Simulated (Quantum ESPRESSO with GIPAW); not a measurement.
# SnCl₂: what parts the ³⁵Cl shieldings of Cl(2) and Cl(1)

SnCl₂ in the orthorhombic space group Pnma. The magnetic shielding tensors come from a GIPAW calculation (PBEsol, Quantum ESPRESSO), after the atoms had been relaxed in the given cell. The method adds up four parts: the currents of the core electrons, of the valence electrons as smooth waves, and two corrections for what these waves miss close to the nucleus, one diamagnetic and one paramagnetic.

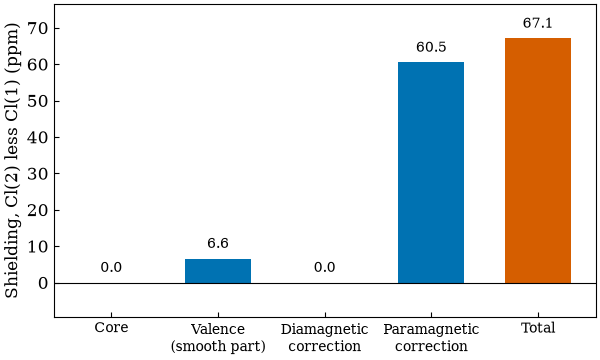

| site | neighbours | core | valence | diamagnetic corr. | paramagnetic corr. | shielding (ppm) |
| --- | --- | --- | --- | --- | --- | --- |
| Cl(1) | two Sn at 2.79 Å | 1049.9 | 46.7 | −8.2 | −488.3 | 600.1 |
| Cl(2) | three Sn at 2.64 to 3.01 Å | 1049.9 | 53.3 | −8.2 | −427.8 | 667.2 |

Cl(2) is shielded by 67.1 ppm more than Cl(1). Most of this, 60.5 ppm, comes from the paramagnetic correction. The core part is that of the free atom and so the same on both. The paramagnetic part depends on how easily the field mixes filled with empty states around the atom, which is where neighbours and bonds tell. No spin–orbit coupling is included, which matters for Sn and for light atoms bound to it.

Measured cost of this study's runs, whether or not they are used above (PBEsol, SnCl2, 12 atoms, k-mesh 4×6×3, cutoff 55 Ry), all on 8 MPI ranks of Arm Neoverse N1, shared host:

| program | run | wall time |
| --- | --- | --- |
| Quantum ESPRESSO's pw.x | SCF | 2.2 min |
| Quantum ESPRESSO's gipaw.x | NMR shieldings | 30 min |

Each time is that of one step. Some steps read the files of earlier runs, which need not all be listed here.

[This study's Quantum ESPRESSO runs used a patched development version (8.0dev).]
